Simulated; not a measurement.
# The hydrogen on a lattice site H_P in BP (F-43m) at charge +2, part 2 of 2

One charge state (+2) of a hydrogen on a lattice site in BP (F-43m), run in a cell of 54 host atoms with 1 P taken out and 1 H put in.

Plane-wave PAW DFT, r2SCAN and PBEsol; relaxation and single points of a defect supercell at fixed charge in a uniform background.

So far. Step 2 (Geometry, r2SCAN): Among the atoms that came to bonding distance: B35–H10 1.25 Å (from 1.96).

## 3. Single point

Level of this step: plane-wave PAW DFT, r2SCAN; single point of a charged defect supercell on the structure relaxed with r2SCAN.

This run also reports how far each state near the gap is spread.

Contents of qp2.point/input.yaml:

```yaml
crystal:
  checkpoint: "../qp2.relax.run"
  host: checkpoint
total_charge: 2
basis:
  ecutwfc: 500
  xc_grid: 2
hamiltonian:
  xc: r2scan
kpoints:
  mp_grid: { grid: [2, 2, 2], shift: [0.5, 0.5, 0.5] }
scf:
  occupations: { method: fixed }
  max_iter: 100
output:
  forces: true
  eigenvalues: true
  charged_corrections:
    epsilon: 9.31
    static_epsilon: 9.42
    defect_position: [0.25, 0.583333, 0.583333]
  eigenstates: { localisation: true }
  populations: true
checkpoint:
  read: "../qp2.relax.run"
  write: "../qp2.point.run"
  compress: false
  write_wavefunctions: false
  write_every: 100000
```

Command:

```sh
$ dft run input.yaml --threads 4 --pin off --max-ram 7536MiB --backend cpu --events-out ev --progress --plain --runs-dir out
```

Numbers of over 12 decimals in the logs are rounded to 6 here.

What it wrote:

```text
[...]
crystal.checkpoint: the structure is that of <dir>, a `relax` run, at its step 9: its result, under r2scan at a charge of 2 e; 54 atoms read, 0 with a starting moment; crystal.structure_sha256 for this input is
[...]
Crystal: 54 atoms, lattice volume = 630.197 Å³
Basis set: ecut = 500 eV, 16049 PW (Γ), exchange–correlation on 144×144×144 points (8 copies of the dense FFT grid, shifted against one another)
Bands: 159, of which v1, the nominal top of the filled ones, is band 105 counted from 1 (104 counted from 0)
Symmetry: 1 space group operations
[...]
k-points: 4 of 8 (time reversal used)
[...]
SCF iter   1: F=—  HF=-24020.958494 eV  |F-HF|=—  |Δ(HF+E_count)|=         —  Δρ=9.31e-7  dr2=8.69e-9  dr2_τ=8.58e-11  ethr=1.31e-11  ⟨swp⟩=3.0  Hψ=1474  notcnv=0
[...]
SCF iter   2: F=-24020.958494 eV  HF=-24020.958494 eV  |F-HF|=1.44e-9  |Δ(HF+E_count)|=   2.42e-9  Δρ=6.29e-7  dr2=4.12e-9  dr2_τ=3.79e-11  ethr=4.14e-12  ⟨swp⟩=2.0  Hψ=1072  notcnv=0
SCF 1 converged in 2 iterations: F = -24020.958494 eV  dr2 = 4.12e-9
[...]
SCF converged after 2 iterations
Free energy (F): -24020.958494 eV
[...]
Internal energy: -24020.958494 eV  (E = F + TS)
E sigma→0 (E₀):  -24020.958494 eV
Fermi energy:    8.472760 eV
[...]
--- Forces (eV/Å), atoms counted from 1 ---
  atom   1  B     -0.00088713    -0.00007127    -0.00023223
  atom   2  P     -0.00029055    -0.00071879    -0.00091348
  [... 7 atoms left out ...]
  atom  10  H     -0.00925863    -0.00889188    -0.01181967
  [... 1 atom left out ...]
  atom  12  P     -0.00091884    -0.00064169     0.00737308
  [... 3 atoms left out ...]
  atom  16  P     -0.00512274     0.00543710    -0.00243722
  atom  17  B      0.00797110    -0.00407116    -0.00302909
  [... 4 atoms left out ...]
  atom  22  P     -0.00342790     0.00351095     0.00487930
  [... 3 atoms left out ...]
  atom  26  P     -0.00315929     0.00156546     0.00446219
  [... 1 atom left out ...]
  atom  28  P      0.00514907    -0.00378369    -0.00123999
  atom  29  B     -0.00428886     0.00695890    -0.00301587
  [... 3 atoms left out ...]
  atom  33  B     -0.00466464    -0.00541800     0.00357077
  [... 1 atom left out ...]
  atom  35  B      0.00531207     0.00406451     0.00572176
  [... 19 atoms left out ...]
  max |Σ_I F_I| component: 2.02e-3 eV/Å
--- Charged-cell corrections in eV (Makov–Payne, q = +2.000 e, ε = 9.310 of the electrons, 9.420 with the ions) ---
[...]
E_corr1          = +1.042108  (monopole, q²α_M/2εL)
  F Makov-Payne    = n/a  (the rows are of the electrons' constant alone; dft place-levels tells what screens the charge)
[...]
--- Band table (eV) ---
[...]
[... further k-points left out ...]
--- Löwdin populations: 54 sites ---
  site symbol       q [e]
     0      B      3.6625
     1      P      4.2166
  [... 7 atoms left out ...]
     9      H      0.9559
  [... 1 atom left out ...]
    11      P      4.2057
  [... 3 atoms left out ...]
    15      P      4.2057
    16      B      3.3420
  [... 4 atoms left out ...]
    21      P      4.2125
  [... 3 atoms left out ...]
    25      P      4.2125
  [... 1 atom left out ...]
    27      P      4.2057
    28      B      3.3420
  [... 3 atoms left out ...]
    32      B      3.3419
  [... 1 atom left out ...]
    34      B      3.6385
  [... 19 atoms left out ...]
  spilling = 0.008461 (of n_electrons = 210.000000)
```

It took 19 s on 4 threads of Arm Neoverse V2, shared host; peak memory 2.5 GiB; 72 s of CPU time.

States next to the filling edge at the first k-point, on the run's own zero (eigenstates.tsv). The participation number counts the atoms that a state is spread over, of 54; bands count from 0.

```csv
spin,band,energy (eV),occupation,participation,largest share on,share
both,99,7.401,2.00,43.9,B19,0.03
both,100,7.652,2.00,46.4,B43,0.04
both,101,7.652,2.00,46.4,B15,0.04
both,102,7.723,2.00,45.0,B9,0.04
both,103,8.473,2.00,43.2,B9,0.04
both,104,8.473,2.00,43.2,B9,0.04
both,105,8.972,0.00,14.1,B17,0.14
both,106,10.420,0.00,11.5,B29,0.22
both,107,10.420,0.00,11.5,B33,0.26
both,108,10.879,0.00,52.0,P4,0.03
both,109,10.941,0.00,46.8,B33,0.05
```

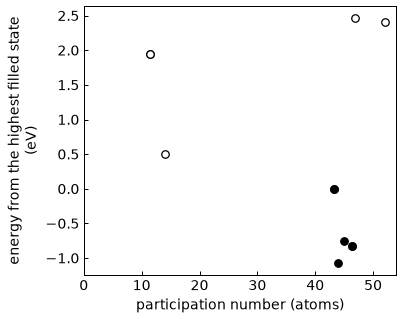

States next to the filling edge at the first k-point: energy against spread. Filled marks are occupied, open marks empty.

Under r2SCAN at the first k-point of a 2×2×2 shifted mesh, the highest filled state is spread over 43 of 54 atoms, and the lowest empty one, 0.50 eV above it, is spread over 14 of 54 atoms.

Valence electrons by atom (Löwdin), nearest atoms first, with the excess over far atoms of the same element, which can also hold differences between inequivalent host sites (the log counts sites from 0):

```csv
atom,distance from the centre (Å),electrons,excess
H10,0.73,0.956,-
B35,1.98,3.639,-0.006
B29,2.31,3.342,-0.302
B33,2.32,3.342,-0.302
B17,2.33,3.342,-0.302
P28,3.19,4.206,-0.009
P12,3.20,4.206,-0.009
P16,3.20,4.206,-0.009
```

## 4. Single point, PBEsol

PBEsol on the same structure is run to see how far the result rests on the functional, though not on the errors that semilocal functionals share.

Contents of qp2.pbesol/input.yaml:

```yaml
crystal:
  checkpoint: "../qp2.relax.run"
  host: checkpoint
total_charge: 2
basis:
  ecutwfc: 420
  xc_grid: 2
hamiltonian:
  xc: pbesol
kpoints:
  mp_grid: { grid: [2, 2, 2], shift: [0.5, 0.5, 0.5] }
scf:
  occupations: { method: fermi_dirac, width: 0.01 }
  max_iter: 100
output:
  forces: true
  eigenvalues: true
  charged_corrections:
    epsilon: 9.31
    static_epsilon: 9.42
    defect_position: [0.25, 0.583333, 0.583333]
checkpoint:
  write: "../qp2.pbesol.run"
  compress: false
  write_wavefunctions: false
  write_every: 100000
```

What it wrote:

```text
[...]
Crystal: 54 atoms, lattice volume = 630.197 Å³
Basis set: ecut = 420 eV, 12339 PW (Γ), exchange–correlation on 144×144×144 points (8 copies of the dense FFT grid, shifted against one another)
Bands: 159, of which v1, the nominal top of the filled ones, is band 105 counted from 1 (104 counted from 0)
Symmetry: 1 space group operations
[...]
k-points: 4 of 8 (time reversal used)
[...]
SCF iter   1: F=—  HF=-23416.429987 eV  |F-HF|=—  |Δ(HF+E_count)|=         —  Δρ=9.56e-3  dr2=2.46e0  ethr=1.77e-3  ⟨swp⟩=7.0  Hψ=3234  notcnv=0  defer=61
[...]
SCF iter   4: F=—  HF=-23415.858194 eV  |F-HF|=—  |Δ(HF+E_count)|=   8.63e-3  Δρ=3.51e-4  dr2=1.38e-3  ethr=1.55e-5  ⟨swp⟩=3.0  Hψ=793  notcnv=0  defer=43
[...]
atom   1  B      0.00706042     0.00253792     0.00241429
  atom   2  P     -0.00314033    -0.00175164    -0.00188704
  [... 7 atoms left out ...]
  atom  10  H     -0.17649774    -0.17626737    -0.17810552
  [... 1 atom left out ...]
  atom  12  P     -0.02135987    -0.02109719    -0.00923806
  [... 3 atoms left out ...]
  atom  16  P     -0.02530325    -0.01122577    -0.02281178
  atom  17  B     -0.00353081     0.01822067     0.01929044
  [... 4 atoms left out ...]
  atom  22  P     -0.01397762     0.00522054     0.03345811
  [... 3 atoms left out ...]
  atom  26  P     -0.01390335     0.03053952     0.00619912
  [... 1 atom left out ...]
  atom  28  P     -0.01149632    -0.02400066    -0.02166929
  atom  29  B      0.01806510    -0.00455806     0.01920296
  [... 3 atoms left out ...]
  atom  33  B      0.01775465     0.01686422    -0.00785975
  [... 1 atom left out ...]
  atom  35  B      0.18398167     0.18286960     0.18376684
  [... 19 atoms left out ...]
  max |Σ_I F_I| component: 5.72e-6 eV/Å
[...]
E_corr1          = +1.042108  (monopole, q²α_M/2εL)
[...]
--- Band table (eV) ---
[...]
[... further k-points left out ...]
[key lines of the parts left out:]
SCF converged after 8 iterations
Free energy (F): -23415.858651 eV
Fermi energy:    8.640072 eV
```

The job ended after 15 s (4 threads; peak memory 2 GiB).

The column dr2 measures how far the density is from self-consistency, as an energy; F and HF (Harris–Foulkes) agree once it is small.

Under PBEsol at a 2×2×2 shifted mesh the largest force component on this structure is 0.18 eV/Å, so it isn't at rest in these settings. Filled and empty levels lie 0.33 eV apart, against 0.50 eV under r2SCAN at the same k-points.

From the caveats of place-levels on the r2SCAN run of this state at a 2×2×2 shifted mesh, each cut to its opening words:

- charge +2: it parts from the run at its places by a charge that spreads by about 1.4 Å along one vector (1.4 Å or more is wide), by its potential at epsilon 9.31, taken [...]
- charge +2: a band-filling correction moves a carrier to the host's band edge, which changes its energy by -0.172 eV
- charge +2: its alignment with the host at atomic sites is doubtful: the mean over the far sites moves by -0.2940 eV from their farther parts to their nearer, more than [...]

## 5. Results

```json
{"charge": "+2", "total moment": "none, the run has no spin polarisation", "energy gained in the first finished relaxation of this state as set up": "2.96 eV, from the randomly displaced start", "largest displacement from the ideal sites (r2SCAN)": "0.73 Å", "neighbours of H10 (r2SCAN)": "B 1.25, P 2.63, P 2.63, P 2.63, B 2.65, B 2.66, B 2.66 Å", "move of H10 off its site": "0.73 Å", "highest filled state at the first k-point": "spread over 43 of 54 atoms", "lowest empty state at the first k-point": "0.50 eV above it, spread over 14 of 54 atoms"}
```

At charge +2 the cell relaxes by 2.96 eV from its start (a figure that depends in part on that start) in its first finished relaxation; after the last one (r2SCAN) atoms stand up to 0.73 Å from the ideal sites; at the first k-point the highest filled state is spread over 43 of 54 atoms and the lowest empty one lies 0.50 eV above it. place-levels (r2SCAN) holds charge +2 at 0 μB (lowest) and 2 μB (0.60 eV over the lowest), and puts (+2/+1) at -0.27 eV (with band filling) above the valence top, with a gap of 1.41 eV. The energy fell by 2.963 eV from the randomly displaced start; against the sites as typed, H10 ends farthest off, by 0.73 Å, once the mean shift is taken out. H10 ends 0.73 Å from where it was put, so the defect's name tells the start alone. Against a neutral run at the same places, place-levels reads the difference in charge as wide (1.39 Å where it is widest against the cell, wide from 1.36 Å); the carrier so read can be that of either run. Under r2SCAN at a 2×2×2 shifted mesh, the place-levels run that reads this state adds a band-filling term of -0.17 eV, which it does where it finds carriers beyond a band edge of the host. Under PBEsol at a 2×2×2 shifted mesh, the place-levels run that reads this state adds a band-filling term of -0.34 eV, which it does where it finds carriers beyond a band edge of the host. Limits: r2SCAN makes the gap too small and tends to spread out bound carriers.

[Logs are printed without paths, hosts, clocks, repeated set-up lines and the standing remarks that a program may print on its own settings, such as how far it seeks lower states.]

[Hosts, paths, dates, database ids (printed as entryN), source tags and the programs' standing remarks are cut or masked in the printed files.]

[A defect's name tells the site on which it was built; relaxed atoms can leave that site.]

[For some hosts the program warned that the k-mesh of the response run may be too coarse for force constants and the static dielectric constant; such warnings are not shown here.]
